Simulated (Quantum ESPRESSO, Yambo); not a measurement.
# A GW chain in Yambo: CaS (Oldhamite), part 3 of 3

How does a plane-wave GW calculation on CaS (Oldhamite) run from the first input to the gap?

Quantum ESPRESSO 7.5 and Yambo 5.3.0; PBE and many-body steps on it, plane waves. Known limits of the many-body steps: not at the basis limit.

So far. Step 3 (Bands along the symmetry lines): The gap is 2.353 eV, as in the run before at this level. Step 4 (Empty states on the mesh, 6×6×6 mesh, 199 bands): On this mesh the gap is 2.353 eV.

The database entry behind the starting cell differs from later determinations by our own check (0.1 to 0.3 % short, probably kX units), so it need not match the best structure at ambient conditions.

**6. Screening and self-energy, 6×6×6 mesh, 199 bands, screening to 210.9 eV**

G0W0 replaces the xc potential by the self-energy, built once from these orbitals. Only a window of levels is corrected, while the sums run over the empty bands that the input names.

This step: G0W0 on PBE, plane waves, norm-conserving pseudopotentials.

Input file gw1.in:

```
HF_and_locXC
gw0
dyson
ppa
em1d
rim_cut
RandQpts= 1000000
RandGvec= 1 RL
EXXRLvcs= 56 Ry
VXCRLvcs= 224 Ry
Chimod= "HARTREE"
% BndsRnXp
 1 | 199 |
%
NGsBlkXp= 15.5 Ry
% LongDrXp
 1 | 1 | 1 |
%
% GbndRnge
 1 | 199 |
%
DysSolver= "n"
ExtendOut
PPAPntXp= 27.21138 eV
% QPkrange
 1 | 1 | 7 | 10 |
 13 | 13 | 7 | 10 |
%
```

Run with:

```
OMP_NUM_THREADS=1 mpirun -n 4 yambo -F gw1.in -J gw1 -C gw1 > gw1.log
```

Log:

```text
 Yambo, version 5.3.0

 [02] CORE Variables Setup
 =========================

  [... cell, symmetries and grids as in the set-up ...]

  [02.05] Energies & Occupations
  ==============================

  [X] === General ===
  [X] Electronic Temperature                        :  0.000000  0.000000 [eV K]
  [X] Bosonic    Temperature                        :  0.000000  0.000000 [eV K]
  [X] Finite Temperature mode                       : no
  [X] El. density                                   :  0.34814E+24 [cm-3]
  [X] Fermi Level                                   :  6.089354 [eV]

  [X] === Gaps and Widths ===
  [X] Conduction Band Min                           :  2.353334 [eV]
  [X] Valence Band Max                              :  0.000000 [eV]
  [X] Filled Bands                                  :   8
  [X] Empty Bands                                   :    9  199
  [X] Direct Gap                                    :  3.162367 [eV]
  [X] Direct Gap localized at k                     :  13
  [X] Indirect Gap                                  :  2.353334 [eV]
  [X] Indirect Gap between kpts                     :   1  13
  [X] Last valence band width                       :  1.385101 [eV]
  [X] 1st conduction band width                     :  2.871780 [eV]

 [03] Transferred momenta grid and indexing
 ==========================================

 IBZ Q-points                                      :  16
 BZ  Q-points                                      :  216

 K/Q-points units:
 rlu = crystal or reduced units; cc = cartesian coordinates; iku = interal k-units

 Q [ 1]         [rlu]:  0.000000  0.000000  0.000000
 Q [ 2]         [rlu]:  0.20251E-16  0.63732E-17  0.16667
 Q [ 3]         [rlu]:  0.40502E-16  0.12746E-16  0.33333
 Q [ 4]         [rlu]:  0.86360E-17  0.86360E-17 -0.50000
 Q [ 5]         [rlu]:  0.29378E-16  0.16667      0.16667
 Q [ 6]         [rlu]:  0.24274E-16  0.16667      0.33333
 Q [ 7]         [rlu]:  0.47005E-17  0.16667      0.50000
 Q [ 8]         [rlu]:  0.86360E-17  0.16667     -0.33333
 Q [ 9]         [rlu]: -0.12746E-16  0.16667     -0.16667
 Q [10]         [rlu]:  0.58756E-16  0.33333      0.33333
     [... 4 further rows ...]
 Q [15]         [rlu]:  0.166667  0.333333 -0.333333
 Q [16]         [rlu]:  0.166667 -0.500000 -0.333333

 [04] Coloumb potential Random Integration (RIM)
 ===============================================

  [04.01] RIM initialization
  ==========================

  * Diagonal components only detected *

  8 x (sBL volume)        :  0.029622 [a.u.]
  sBZ random points       :  1000000
  Points outside the sBZ  :   7999624
  RL volume               :  0.799802 [a.u.]
  Integrated volume       :  0.799839 [a.u.]

  [04.02] RIM integrals
  =====================

  Gamma point sphere radius             :  0.056125 [a.u.]
  Points outside the sphere             :   799635
  [Int_sBZ(q=0) 1/q^2]*(Vol_sBZ)^(-1/3) =:  7.763403
                                 should be <:  7.795600

  Summary of Coulomb integrals for non-metallic bands |Q|[au] RIM/Bare

  Q [1] 0.100000E-4 0.995870 * Q [2] 0.168804 1.063761
  Q [5] 0.194918 1.062979 * Q [9] 0.275656 1.026387
  Q [6] 0.323236 1.018651 * Q [3] 0.337609 1.016124
  Q [10] 0.389837 1.013120 * Q [8] 0.424815 1.010916
  Q [14] 0.435851 1.010043 * Q [7] 0.477451 1.008142
  Q [11] 0.506413 1.007445 * Q [4] 0.506413 1.007625
  Q [12] 0.551313 1.006547 * Q [15] 0.576576 1.006011
  Q [13] 0.584755 1.005754 * Q [16] 0.616386 1.005109

 [05] Dipoles
 ============

  [05.01] Setup: observables and procedures
  =========================================

 [06] Dynamic Dielectric Matrix (PPA)
 ====================================

 [WR./gw1//ndb.pp]---------------------------------------------------------------
  Brillouin Zone Q/K grids (IBZ/BZ)                :   16  216   16  216
  RL vectors                                       :  2891 [WF]
  Coulomb cutoff potential                         : none
  Electronic Temperature                           :  0.000000 [K]
  Bosonic    Temperature                           :  0.000000 [K]
  PPA    diel. fun.  energies                      : Perdew, Burke & Ernzerhof(X)+Perdew, Burke & Ernzerhof(C)
  wavefunctions                                    : Perdew, Burke & Ernzerhof(X)+Perdew, Burke & Ernzerhof(C)
  Global Gauge                                     : length
  X matrix size                                    :   339
  X band range                                     :    1  199
  X e/h energy range                               : -1.000000 -1.000000 [eV]
  X Time ordering                                  : R
  X Hxc Kernel                                     : HARTREE
  X Drude frequency                                :  0.000000  0.000000
  X poles                                          :  100.0000 [o/o]
  RL vectors in the sum                            :  2891
  [r,Vnl] included                                 : yes
  Field direction                                  :  0.577350E-5  0.577350E-5  0.577350E-5
  BZ energy Double Grid                            : no
  BZ energy DbGd points                            : 0
  BZ Q point size factor                           : -1.000000
  X Optical Averaged directions                    : none

 [07] Local Exchange-Correlation + Non-Local Fock
 ================================================

 [VXC] Plane waves :  17477
 [EXS] Plane waves :  2229

 QP @ state[ 1 ] K range:  1  1
 QP @ state[ 1 ] b range:   7  10
 QP @ state[ 2 ] K range:  13  13
 QP @ state[ 2 ] b range:   7  10

 [xc] Functional : Perdew, Burke & Ernzerhof(X)+Perdew, Burke & Ernzerhof(C)
 [xc] LIBXC used to calculate xc functional
  PP Number of Atomic Species                      :  2
  NLCC RL compoments                               :  17477
  PP Number of Atomic Species                      :  2
  NLCC RL compoments                               :  17477

 [xc] E_xc :  -7.462262 [Ha]
      E_xc :  -14.92452 [Ry]

  Local XC kind (lXC) : Perdew, Burke & Ernzerhof(X)+Perdew, Burke & Ernzerhof(C)
  Non-Local XC kind (nlXC) : Hartree-Fock

  Corrections @ K [1] :  [eV]
 <7|nlXC|7> = -16.09190 -0.47784E-17 <7|lXC|7> = -13.12124  0.000000
 <8|nlXC|8> = -16.09192 -0.51452E-17 <8|lXC|8> = -13.12124  0.000000
 <9|nlXC|9> = -6.246351  0.89500E-18 <9|lXC|9> = -12.20229  0.000000
 <10|nlXC|10> = -6.246329 -0.13089E-17 <10|lXC|10> = -12.20229  0.000000

  Corrections @ K [13] :  [eV]
 <7|nlXC|7> = -16.00711  0.22574E-17 <7|lXC|7> = -12.64652  0.000000
 <8|nlXC|8> = -16.00721  0.17359E-17 <8|lXC|8> = -12.64652 -0.18882E-15
 <9|nlXC|9> = -5.518743  0.13834E-17 <9|lXC|9> = -10.20527 -0.37763E-15
 <10|nlXC|10> = -8.164219  0.85415E-18 <10|lXC|10> = -15.05956  0.000000

 [08] Dyson equation: Newton solver
 ==================================

  [08.01] G0W0 (W PPA)
  ====================

  [  GW  ] Bands range     :    1  199
  [GW/PPA] G damping       :  0.100000 [eV]

  QP @ state[ 1 ] K range:  1  1
  QP @ state[ 1 ] b range:   7  10
  QP @ state[ 2 ] K range:  13  13
  QP @ state[ 2 ] b range:   7  10

   Sc/G bands                                       :    1  199
   Sc/G damping                                     :  0.100000 ev
   Sc bands terminator                              : no
   Sx RL components                                 :  2229

   QP @ state[ 1 ] K range                          :  1  1
   QP @ state[ 1 ] b range                          :   7  10
   QP @ state[ 2 ] K range                          :  13  13
   QP @ state[ 2 ] b range                          :   7  10
   GF energies kind                                 : Perdew, Burke & Ernzerhof(X)+Perdew, Burke & Ernzerhof(C)
   GF WF`s kind                                     : Perdew, Burke & Ernzerhof(X)+Perdew, Burke & Ernzerhof(C)
   Xs energies kind                                 : Perdew, Burke & Ernzerhof(X)+Perdew, Burke & Ernzerhof(C)
   Xs WF`s kind                                     : Perdew, Burke & Ernzerhof(X)+Perdew, Burke & Ernzerhof(C)

 [11] Game Over & Game summary
```

This step gave:

```
G0W0 gap on the points computed              : 4.296 eV
starting gap on the mesh                     : 2.353 eV
k of the valence top                         : 0, 0, 0
k of the conduction bottom                   : 0, -0.5, -0.5
least direct G0W0 gap on the computed points : 5.191 eV
Z at the valence top                         : 0.7883
Z at the conduction bottom                   : 0.8244
```

The gap on the mesh goes from 2.35 eV to 4.30 eV, a correction of +1.94 eV.

Limits: finite bands, cutoff and mesh. v1 is the top filled band, c1 the lowest empty one. The levels before and after the correction (eV, zero at the valence-band top of each column):

|  | conduction bottom | valence top |
| --- | --- | --- |
| Kohn-Sham | 2.35 | 0.00 |
| G0W0 | 4.30 | 0.00 |

|  | level | energy (eV) |
| --- | --- | --- |
| Kohn-Sham | Γ v2-v1 | 0.000 |
| Kohn-Sham | Γ c1-c2 | 4.163 |
| Kohn-Sham | (0 -0.5 -0.5) v2-v1 | -0.809 |
| Kohn-Sham | (0 -0.5 -0.5) c1 | 2.353 |
| Kohn-Sham | (0 -0.5 -0.5) c2 | 5.600 |
| G0W0 | Γ v2-v1 | 0.000 |
| G0W0 | Γ c1-c2 | 6.595 |
| G0W0 | (0 -0.5 -0.5) v2-v1 | -0.896 |
| G0W0 | (0 -0.5 -0.5) c1 | 4.296 |
| G0W0 | (0 -0.5 -0.5) c2 | 8.553 |

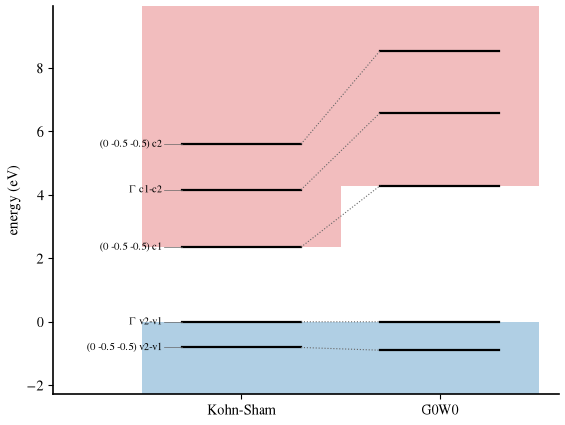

Levels before and after the correction. Shaded: valence and conduction bands.

**7. Where the time went**

Times are wall times on the hardware named with each run, good to a factor of about two.

| step | time | memory (GiB) |
| --- | --- | --- |
| ground state | 3.5 s | 0.24 |
| bands along the symmetry lines | 3.5 s | 0.23 |
| empty states on the mesh | 13 s | 0.39 |

**8. What came out**

```yaml
pbe_gap: 2.35 eV, indirect
g0w0_gap_on_the_mesh: 4.30 eV
gw_settings: 6×6×6 mesh, 199 bands, screening to 210.9 eV, Godby-Needs plasmon pole
known_limits: not at the basis limit
```

What this shows: G0W0 moves the gap on the mesh from 2.35 eV to 4.30 eV (+1.94 eV), with Z of 0.79 and 0.82 at the edges. Only 2 of the mesh's irreducible points were corrected, so a valley elsewhere could overtake. The dearest step here is «screening and self-energy». Bands and cutoff are finite, so the gap is not at the basis limit. The miss can reach some tenths of an eV and take either sign; the mesh is an error of its own. In the G0W0 run levels were corrected at 2 k points alone, so a gap called «on the mesh» is the least over those, and an edge elsewhere would be missed.

[Paths, hosts, dates, memory and timing lines, banners, echoed tables and standing remarks are left out of the program output.]

[Logs are printed without paths, hosts, clocks, repeated set-up lines and the standing remarks that a program may print on its own settings, such as how far it seeks lower states.]

[Runs of the session that timed out or met a known fault of the program may be left out.]

[Hosts, paths, dates, database ids (printed as entryN), source tags and the programs' standing remarks are cut or masked in the printed files.]
